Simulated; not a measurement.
# Magnetic state of EuZn2P2 from several starts

Wanted: the moments of EuZn2P2 and the energy of each order that was tried.

Program: an electronic-structure code. Level of theory: LDA with U = 6 eV on Eu f; plane-wave spin-polarised DFT, collinear, default PAW files, self-consistent single point. Results are calculated unless marked as measured.

The experiments to compare with:

For EuZn2P2, trigonal CaAl2Si2-type (oriented single crystal grown from Sn flux, 2 K), “Superexchange Interaction in Insulating EuZn2P2” (2023, arxiv:2307.11924) gives, by SQUID magnetisation isotherm: moment (saturated moment per Eu) 6.8 μB [field-saturated moment (14-24 kOe), not the zero-field ordered moment].

**1. The starting structure**

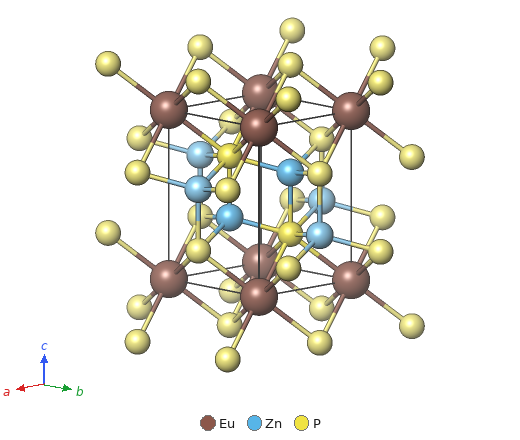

The cell as given, from a free direction (europium brown, zinc blue, phosphorus yellow). Some periodic images of atoms are drawn too.

**2. Start 1: ferro +**

The first start has every moment pointing the same way.

Contents of input.yaml:

```yaml
crystal:
  lattice:
    - [4.0641881185, 0.0, 0.0]
    - [-2.0320940593, 3.5196901564, 0.0]
    - [0.0, 0.0, 6.91072704]
  atoms:
    - { symbol: Eu, position: [0.0, 0.0, 0.0], spin: 7.0 }
    - { symbol: Zn, position: [0.66666667, 0.33333333, 0.36594143] }
    - { symbol: Zn, position: [0.33333333, 0.66666667, 0.63405857] }
    - { symbol: P, position: [0.66666667, 0.33333333, 0.72976618] }
    - { symbol: P, position: [0.33333333, 0.66666667, 0.27023382] }
magnetization:
  spin_polarized: true
kpoints:
  mp_grid: { grid: [12, 12, 6] }
hamiltonian:
  xc: lda
  hubbard:
    sites: [{ species: Eu, l: f, u_eff: 6.0 }]
    projectors: ortho-atomic
scf:
  occupations: { method: fermi_dirac, width: 0.1 }
  lower_state_search: "off"
checkpoint:
  write: ground.run
  compress: false
  write_wavefunctions: false
  write_every: 100000
```

The run is started by

```sh
> dft run input.yaml --threads 4 --pin off --max-ram 8192MiB --backend cpu --events-out ev --progress --plain --runs-dir out
```

Numbers of over 12 decimals in the logs are rounded to 6 here.

What it wrote:

```text
Engine: dft, aarch64-unknown-linux-gnu
Pseudopotentials: kind: paw
Pseudopotential: Eu, paw, valence charge 17, recommended cutoff 420 eV (normal), Eu.paw
Pseudopotential: Zn, paw, valence charge 12, recommended cutoff 420 eV (normal), Zn.paw
Pseudopotential: P, paw, valence charge 5, recommended cutoff 420 eV (normal), P.paw
Functional definition: SPW92
  exchange = slater_x
  correlation = pw_c
Crystal: 5 atoms, lattice volume = 98.856 Å³
Basis set: ecut = 420 eV, 1955 PW (Γ)
Bands: 35, of which v1, the nominal top of the filled ones, is band 26 counted from 1 (25 counted from 0)
Symmetry: 12 space group operations
Space group: P-3m1 (ITA 164), of the structure as read, at distance tolerance 4.6e-5 Å
Magnetic group: BNS 164.85 (UNI 1315), of the structure as read, at distance tolerance 4.6e-5 Å
k-points: 100 of 864
Non-local potential: Eu, projectors of the file, l = 0: 3, l = 1: 2, l = 2: 2, l = 3: 3
Non-local potential: Zn, projectors of the file, l = 0: 2, l = 1: 2, l = 2: 3, l = 3: 1
Non-local potential: P, projectors of the file, l = 0: 2, l = 1: 2, l = 2: 2
PAW form: soft (Blöchl's): semilocal exchange-correlation on the pseudo side does not see the compensation charge
PAW frozen core: Eu, regenerated for the run's functional, and the local potential with it (the file was generated under x = pbe(κ = 0.804, μ = 0.219515), c = pbe(β = 0.066725))
PAW frozen core: Zn, regenerated for the run's functional, and the local potential with it (the file was generated under x = pbe(κ = 0.804, μ = 0.219515), c = pbe(β = 0.066725))
PAW frozen core: P, regenerated for the run's functional, and the local potential with it (the file was generated under x = pbe(κ = 0.804, μ = 0.219515), c = pbe(β = 0.066725))
PAW one-centre angular grid: Eu, 590 points (default); XC on 64 Gauss nodes
PAW one-centre angular grid: Zn, 590 points (default); XC on 64 Gauss nodes
PAW one-centre angular grid: P, 110 points (default); XC on 64 Gauss nodes
Initial density: superposition of atomic densities (chi_scale 0.1, normalization cell)
Starting moments: Σ|m| = 7 μB on 1 of 5 sites
Initial wavefunctions: pseudopotential atomic-orbital guess
Functional: x = slater, c = lda
SCF iter   1: F=—  HF=-16513.574760 eV  |F-HF|=—  |Δ(HF+E_count)|=         —  Δρ=2.10e-1 (↑2.10e-1 ↓1.57e-1)  dr2=9.55e0  dr2_m=2.99e1  M=7.012 μB ∫|m|=7.513 μB  β_m=1.00  ethr=3.10e-3  ⟨swp⟩=7.1  Hψ=33353  notcnv=0
preconditioner: auto → Kerker (q_TF=auto, 2.443 Å⁻¹)  [metal: Δε(μ)=0.145 eV  Ē_g=10.103 eV  σ=0.100 eV  W_gap=0.33  n_scr=22 (ndim 8)  ℏωp=26.1 eV  f_vac=0.000  D(μ)=0.16/eV (n_scr^D=0)]
spin=Collinear: Kerker preconditioning applied to the charge; magnetization (m = ρ↑ − ρ↓) channel mixes plain (no charge-response kernel on spin).
SCF iter   2: F=—  HF=-16505.417506 eV  |F-HF|=—  |Δ(HF+E_count)|=    8.16e0  Δρ=3.99e-2 (↑3.99e-2 ↓1.99e-2)  dr2=3.55e0  dr2_m=5.60e-1  M=7.001 μB ∫|m|=7.311 μB  β_m=1.00  ethr=3.10e-3  ⟨swp⟩=3.1  Hψ=18558  notcnv=0  defer=551
SCF iter   3: F=—  HF=-16507.714068 eV  |F-HF|=—  |Δ(HF+E_count)|=    2.30e0  Δρ=9.94e-3 (↑9.94e-3 ↓8.09e-3)  dr2=1.00e0  dr2_m=5.70e-3  M=7.000 μB ∫|m|=7.224 μB  β_m=1.00  ethr=3.10e-3  ⟨swp⟩=3.2  Hψ=15826  notcnv=0  defer=481
SCF iter   4: F=—  HF=-16510.323562 eV  |F-HF|=—  |Δ(HF+E_count)|=    2.61e0  Δρ=7.23e-3 (↑7.23e-3 ↓3.60e-3)  dr2=1.09e-1  dr2_m=1.36e-2  M=6.999 μB ∫|m|=7.184 μB  β_m=0.30  ethr=1.97e-3  ⟨swp⟩=3.5  Hψ=15184  notcnv=0  defer=481
SCF iter   5: F=—  HF=-16512.344926 eV  |F-HF|=—  |Δ(HF+E_count)|=    2.02e0  Δρ=4.68e-3 (↑2.37e-3 ↓4.68e-3)  dr2=5.63e-2  dr2_m=5.48e-3  M=7.000 μB ∫|m|=7.176 μB  β_m=1.00  ethr=2.13e-4  ⟨swp⟩=2.5  Hψ=14077  notcnv=0  defer=436
SCF iter   6: F=—  HF=-16512.985471 eV  |F-HF|=—  |Δ(HF+E_count)|=   6.41e-1  Δρ=3.79e-3 (↑3.79e-3 ↓1.85e-3)  dr2=2.08e-2  dr2_m=4.21e-3  M=6.999 μB ∫|m|=7.156 μB  β_m=0.30  ethr=1.10e-4  ⟨swp⟩=2.6  Hψ=13583  notcnv=0  defer=436
SCF iter   7: F=—  HF=-16513.224819 eV  |F-HF|=—  |Δ(HF+E_count)|=   2.39e-1  Δρ=2.27e-3 (↑2.27e-3 ↓1.43e-3)  dr2=4.75e-3  dr2_m=2.41e-3  M=6.999 μB ∫|m|=7.150 μB  β_m=0.30  ethr=4.08e-5  ⟨swp⟩=2.3  Hψ=13566  notcnv=0  defer=436
SCF iter   8: F=—  HF=-16513.338685 eV  |F-HF|=—  |Δ(HF+E_count)|=   1.14e-1  Δρ=1.72e-3 (↑1.44e-3 ↓1.72e-3)  dr2=4.06e-3  dr2_m=7.07e-4  M=6.999 μB ∫|m|=7.153 μB  β_m=1.00  ethr=9.31e-6  ⟨swp⟩=2.0  Hψ=12064  notcnv=0  defer=436
SCF iter   9: F=—  HF=-16513.394295 eV  |F-HF|=—  |Δ(HF+E_count)|=   5.56e-2  Δρ=6.50e-4 (↑6.02e-4 ↓6.50e-4)  dr2=7.61e-4  dr2_m=8.72e-5  M=6.999 μB ∫|m|=7.151 μB  β_m=1.00  ethr=7.95e-6  ⟨swp⟩=2.0  Hψ=13266  notcnv=0  defer=436
SCF iter  10: F=—  HF=-16513.416836 eV  |F-HF|=—  |Δ(HF+E_count)|=   2.25e-2  Δρ=4.91e-4 (↑4.91e-4 ↓1.60e-4)  dr2=1.56e-4  dr2_m=8.06e-5  M=6.999 μB ∫|m|=7.150 μB  β_m=0.30  ethr=1.49e-6  ⟨swp⟩=2.0  Hψ=10398  notcnv=0  defer=436
SCF iter  11: F=—  HF=-16513.427706 eV  |F-HF|=—  |Δ(HF+E_count)|=   1.09e-2  Δρ=2.20e-4 (↑1.38e-4 ↓2.20e-4)  dr2=4.90e-5  dr2_m=1.37e-5  M=6.999 μB ∫|m|=7.151 μB  β_m=0.30  ethr=3.05e-7  ⟨swp⟩=2.0  Hψ=11772  notcnv=0  defer=436
Mixer restart at iter 11: flushing history
spin-set hold released at iteration 11 (settled: charge residual and site-moment steps within their bounds): the magnetisation degrees of freedom join the quasi-Newton model from the next iteration; the mixer history was flushed
SCF iter  12: F=—  HF=-16513.433327 eV  |F-HF|=—  |Δ(HF+E_count)|=   5.62e-3  Δρ=2.27e-4 (↑1.38e-4 ↓2.27e-4)  dr2=2.29e-5  dr2_m=2.34e-5  M=6.999 μB ∫|m|=7.151 μB  β_m=0.64  ethr=9.60e-8  ⟨swp⟩=2.0  Hψ=12076  notcnv=0  defer=436
SCF iter  13: F=—  HF=-16513.439014 eV  |F-HF|=—  |Δ(HF+E_count)|=   5.69e-3  Δρ=1.34e-4 (↑1.34e-4 ↓9.77e-5)  dr2=1.92e-6  dr2_m=1.20e-5  M=6.999 μB ∫|m|=7.149 μB  β_m=0.82  ethr=4.49e-8  ⟨swp⟩=3.0  Hψ=13964  notcnv=0  defer=436
SCF iter  14: F=—  HF=-16513.439021 eV  |F-HF|=—  |Δ(HF+E_count)|=   7.11e-6  Δρ=4.11e-5 (↑4.11e-5 ↓2.28e-5)  dr2=1.33e-6  dr2_m=6.60e-7  M=6.999 μB ∫|m|=7.150 μB  β_m=0.91  ethr=3.76e-9  ⟨swp⟩=2.0  Hψ=11705  notcnv=0  defer=436
SCF iter  15: F=—  HF=-16513.439022 eV  |F-HF|=—  |Δ(HF+E_count)|=   1.02e-6  Δρ=3.38e-5 (↑3.38e-5 ↓2.86e-5)  dr2=2.01e-6  dr2_m=6.97e-8  M=6.999 μB ∫|m|=7.150 μB  β_m=0.64  ethr=2.61e-9  ⟨swp⟩=2.0  Hψ=11348  notcnv=0  defer=436
SCF iter  16: F=-16513.439021 eV  HF=-16513.439021 eV  |F-HF|=1.47e-8  |Δ(HF+E_count)|=   1.22e-6  Δρ=3.31e-6 (↑3.31e-6 ↓3.23e-6)  dr2=6.66e-8  dr2_m=2.42e-9  M=6.999 μB ∫|m|=7.150 μB  ethr=1.96e-10  ⟨swp⟩=10.5  Hψ=37726  notcnv=0
SCF 1 converged in 16 iterations: F = -16513.439021 eV  dr2 = 6.66e-8
  greatest PAW one-centre occupation: 1.000 electrons in one spin orbital (limit 2), on the Eu atom at site 0 (counted from 0), in its partial waves of l = 0
SCF converged after 16 iterations
Magnetization: 6.9992 μB (28.9996 up, 22.0004 down)
Absolute magnetization: 7.1512 μB (∫|ρ↑−ρ↓|, with the PAW one-centre terms)
Spin contamination: 0.0164 ħ² per cell (⟨S²⟩ above its minimum at these occupations)
Per-site moments (μB) at R_I (Å): [(6.860799, 1.237051), (-0.00371099, 1.005632), (-0.00371099, 1.005632), (-0.024228, 1.005632), (-0.024228, 1.005632)]
Free energy (F): -16513.439021 eV
Harris-Foulkes:  -16513.439021 eV  (|F-HF|=1.47e-8)
Internal energy: -16513.434482 eV  (E = F + TS)
E sigma→0 (E₀):  -16513.436752 eV
Entropy (-TS):   -0.004539 eV (-0.908 meV/atom)
Fermi energy:    9.805817 eV
--- Per-component energies (eV) ---
  E_band       = 69.831993
  E_kinetic    = 756.484889
  E_local      = -5653.469549  (includes V_loc(G=0)·N_el)
  E_nonlocal   = 1786.418071
  E_hartree    = 2336.438870
  E_xc         = -570.436135
  E_vxc        = -433.041469  (∫ρ·V_xc dr)
  E_hubbard    = 0.225380  (on-site DFT+U / exact-exchange correction)
  E_vhub       = -20.403982  (the Hubbard potential's part of the band-sum identity)
  E_paw        = -10781.695778  (= ΣΔE_a)
  E_vpaw       = -1039.035739  (= ΣTr[D̂ρ^β])
  E_aug_tail   = -0.000734  (compensation charges beyond the density's cutoff)
  E_ewald      = -4391.883370
  E_core_change = 4.483874  (= ΣΔE_core)
  E_smearing   = -0.004539  (= −TS)
  E_closure    = 0.000000  (closes the sum)
  Σ components = -16513.439021   (vs F -16513.439021, Δ=0.00e0)
Occupation matrices written to <dir>
```

Elapsed: 19 s, on 4 threads of Arm Neoverse V1, shared host; peak memory 0.86 GiB; 69 s of CPU time.

Site moment by atom:

```
atom  site moment (μB)
 Eu1              6.86
 Zn2              0.00
 Zn3              0.00
  P4             -0.02
  P5             -0.02
```

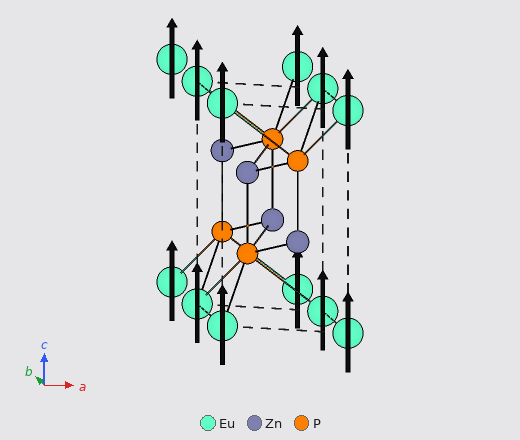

Site moment as arrows, the longest 6.86 μB. Up and down stand for the sign. Arrows give size and sign along the axis of quantisation, drawn up and down the page. Bonds to atoms that aren't drawn are left out. 1×2×1 cells are drawn. Some periodic images of atoms are drawn too.

The run ends ferromagnetic, with moments up to 6.86 μB.

**3. Order 2, typed as antiferro q=(0,1/2,0) +−**

Wavevectors q are in fractions of the reciprocal vectors of the first cell as typed.

Opposed moments come next; the k mesh has the same density, so that energies compare.

This order needs a doubled cell of 10 atoms.

input.yaml, the sections that differ from step 2:

```yaml
crystal:
  lattice:
    - [4.0641881185, 0.0, 0.0]
    - [-4.0641881186, 7.0393803128, 0.0]
    - [0.0, 0.0, 6.91072704]
  atoms:
    - { symbol: Eu, position: [0.0, 0.0, 0.0], spin: 7.0 }
    - { symbol: Eu, position: [0.0, 0.5, 0.0], spin: -7.0 }
    - { symbol: Zn, position: [0.66666667, 0.166666665, 0.36594143] }
    - { symbol: Zn, position: [0.66666667, 0.666666665, 0.36594143] }
    - { symbol: Zn, position: [0.33333333, 0.333333335, 0.63405857] }
    - { symbol: Zn, position: [0.33333333, 0.833333335, 0.63405857] }
    - { symbol: P, position: [0.66666667, 0.166666665, 0.72976618] }
    - { symbol: P, position: [0.66666667, 0.666666665, 0.72976618] }
    - { symbol: P, position: [0.33333333, 0.333333335, 0.27023382] }
    - { symbol: P, position: [0.33333333, 0.833333335, 0.27023382] }
kpoints:
  mp_grid: { grid: [12, 6, 6] }
# magnetization, hamiltonian, scf, checkpoint: as in step 2
```

What it wrote:

```text
[...]
Crystal: 10 atoms, lattice volume = 197.712 Å³
Basis set: ecut = 420 eV, 3889 PW (Γ)
Bands: 70, of which v1, the nominal top of the filled ones, is band 51 counted from 1 (50 counted from 0)
Symmetry: 4 space group operations
[...]
k-points: 134 of 432
[...]
Starting moments: Σ|m| = 14 μB on 2 of 10 sites
Starting magnetic order: antiferromagnet; a translation exchanges its spin sublattices: spin-degenerate at every k-point
[...]
SCF iter   1: F=—  HF=-33027.296135 eV  |F-HF|=—  |Δ(HF+E_count)|=         —  Δρ=1.86e-1 (↑1.86e-1 ↓1.86e-1)  dr2=1.92e1  dr2_m=5.98e1  M=0.000 μB ∫|m|=14.741 μB  β_m=1.00  ethr=3.10e-3  ⟨swp⟩=7.1  Hψ=45338  notcnv=0  defer=49
[...]
spin=Collinear: Resta preconditioning applied to the charge; magnetization (m = ρ↑ − ρ↓) channel mixes plain (no charge-response kernel on spin).
SCF iter   2: F=—  HF=-33010.280420 eV  |F-HF|=—  |Δ(HF+E_count)|=    1.70e1  Δρ=2.98e-2 (↑2.98e-2 ↓2.98e-2)  dr2=5.00e0  dr2_m=1.04e0  M=0.000 μB ∫|m|=14.420 μB  β_m=1.00  ethr=3.10e-3  ⟨swp⟩=3.9  Hψ=28231  notcnv=0  defer=892
[...]
SCF iter   5: F=—  HF=-33024.691361 eV  |F-HF|=—  |Δ(HF+E_count)|=    4.02e0  Δρ=3.83e-3 (↑3.83e-3 ↓3.83e-3)  dr2=5.27e-2  dr2_m=1.60e-2  M=0.000 μB ∫|m|=14.215 μB  β_m=0.30  ethr=6.72e-5  ⟨swp⟩=3.0  Hψ=17813  notcnv=0  defer=908
[...]
spin-set hold released at iteration 5 (site moments contracting): the magnetisation degrees of freedom join the quasi-Newton model from the next iteration; the mixer history was flushed
SCF iter   6: F=—  HF=-33025.856440 eV  |F-HF|=—  |Δ(HF+E_count)|=    1.17e0  Δρ=3.64e-3 (↑3.64e-3 ↓3.64e-3)  dr2=2.73e-2  dr2_m=1.88e-2  M=0.000 μB ∫|m|=14.201 μB  β_m=0.62  ethr=5.16e-5  ⟨swp⟩=2.0  Hψ=16811  notcnv=0  defer=908
[...]
SCF iter  13: F=-33026.866244 eV  HF=-33026.866244 eV  |F-HF|=1.15e-8  |Δ(HF+E_count)|=   1.92e-7  Δρ=3.33e-6 (↑3.33e-6 ↓3.33e-6)  dr2=8.42e-8  dr2_m=1.78e-9  M=0.000 μB ∫|m|=14.180 μB  ethr=9.80e-11  ⟨swp⟩=18.7  Hψ=63254  notcnv=0
SCF 1 converged in 13 iterations: F = -33026.866244 eV  dr2 = 8.42e-8
[...]
SCF converged after 13 iterations
Magnetization: 0.0000 μB (51.0000 up, 51.0000 down)
Absolute magnetization: 14.1836 μB (∫|ρ↑−ρ↓|, with the PAW one-centre terms)
[...]
Per-site moments (μB) at R_I (Å): [(6.857621, 1.237051), (-6.857621, 1.237051), (0.0014621, 1.005632), (-0.0014621, 1.005632), (-0.0014621, 1.005632), (0.0014621, 1.005632), (-0.00450372, 1.005632), (0.00450372, 1.005632), (0.00450372, 1.005632), (-0.00450372, 1.005632)]
Free energy (F): -33026.866244 eV
[...]
Internal energy: -33026.859114 eV  (E = F + TS)
E sigma→0 (E₀):  -33026.862679 eV
Entropy (-TS):   -0.007130 eV (-0.713 meV/atom)
Fermi energy:    9.802020 eV
[...]
Occupation matrices written to <dir>
```

The job ended after 55 s (4 threads; peak memory 2.8 GiB).

Site moment by atom:

```
atom  site moment (μB)
 Eu1              6.86
 Eu2             -6.86
 Zn3              0.00
 Zn4              0.00
 Zn5              0.00
 Zn6              0.00
  P7              0.00
  P8              0.00
  P9              0.00
 P10              0.00
```

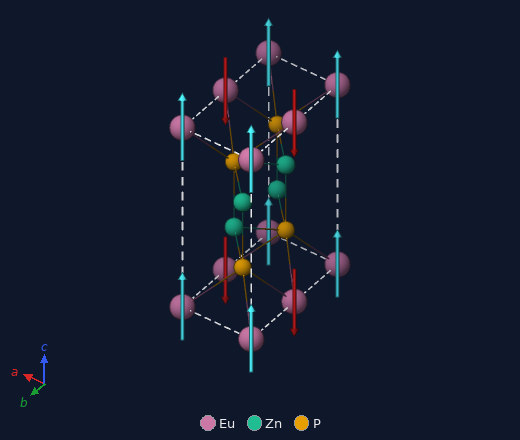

Site moment as arrows, the longest 6.86 μB. Up and down stand for the sign. Arrows give size and sign along the axis of quantisation, drawn up and down the page. The two directions have two colours. Bonds to atoms that aren't drawn are left out. Some periodic images of atoms are drawn too.

The run ends antiferromagnetic, with moments up to 6.86 μB, 1.18 meV an atom above the first run in free energy.

**4. The states side by side**

Lowest of the starts tried; no proof of the ground state. Ranking, by row:

```
             typed order        final state  order kept  energy over the lowest (meV an atom)  energy (meV a magnetic atom)  largest moment (μB)  net moment (μB a cell)  atoms
                 ferro +      ferromagnetic         yes                                     0                             0                6.861                   6.999      5
antiferro q=(0,1/2,0) +-  antiferromagnetic         yes                                  1.18                         5.899                6.858                       0     10
```

**5. Outcome**

| Property | Result |
| --- | --- |
| lowest state found | ferromagnetic (typed ferro +) |
| largest site moment in that state | 6.86 μB |
| net moment a cell in that state | 7 μB |
| next state | antiferromagnetic, 5.90 meV a magnetic atom higher |

What this shows: Of the runs that finished, the ferromagnetic state from the start «ferro +» lies lowest, with moments up to 6.86 μB, 5.9 meV a magnetic atom below the next, an antiferromagnetic state. The moments on Eu change by no more than 1 % between the orders, so they keep their size.

**Limits.** Only 2 distinct end states were reached, which is no proof of the ground state: further patterns and wavevectors are not in the ranking. Computed site moments are spin alone, and a bulk measurement is set against the net moment of the parallel state; measured ones hold the orbital part as well. The cell is a computed entry of a database, at its computed volume; whether it is the phase that this substance takes at low temperature was not checked, so the results belong to this structure alone. The program's own search for lower states was off in the run that this rests on. The 4f shell is half filled, so it carries no orbital moment to first order.

Calculation against experiment:

```
                                     quantity  measured  LDA with U = 6 eV on Eu f
moment (net of the parallel state, a Eu) (μB)       6.8              7.00 (+2.9 %)
```

Measured values from arxiv:2307.11924 (2023).

Verdict: The moment is off by +2.9 %. No cell relaxation is part of this session.

[Logs and program files are shortened in this print: banners, set-up blocks, solver, clock and traceback lines can be left out without a mark of their own.]

[Logs are printed without paths, hosts, clocks, repeated set-up lines and the standing remarks that a program may print on its own settings, such as how far it seeks lower states.]

[Hosts, paths, dates, database ids (printed as entryN), source tags and the programs' standing remarks are cut or masked in the printed files.]

[Where a cell is said to come from a database of computed structures, the database is the Materials Project.]
